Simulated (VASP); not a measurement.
# The band structure of LaP

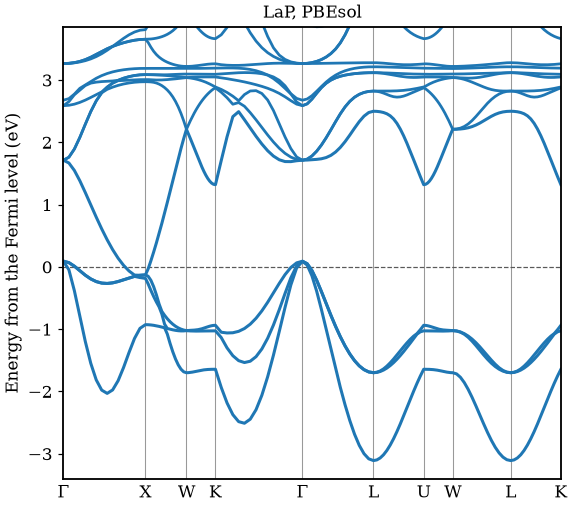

LaP (space group Fm3̄m, No. 225), with a = 6.025 Å. These bands were calculated in VASP with the PBEsol functional (11 × 11 × 11 k-points). Zero is the Fermi level.

Four bands cross the Fermi level on these lines, so there is no gap. The lowest of them runs from −3.11 eV at L to 0.09 eV at Γ. Another, higher up, runs from −1.70 eV at L to 0.09 eV at Γ.

Run time: 25 s on 2 MPI ranks of Intel Xeon 6975P-C (Granite Rapids), shared host (VASP, SCF and bands, PBEsol, LaP, 2 atoms, k-mesh 11×11×11, cutoff 400 eV).
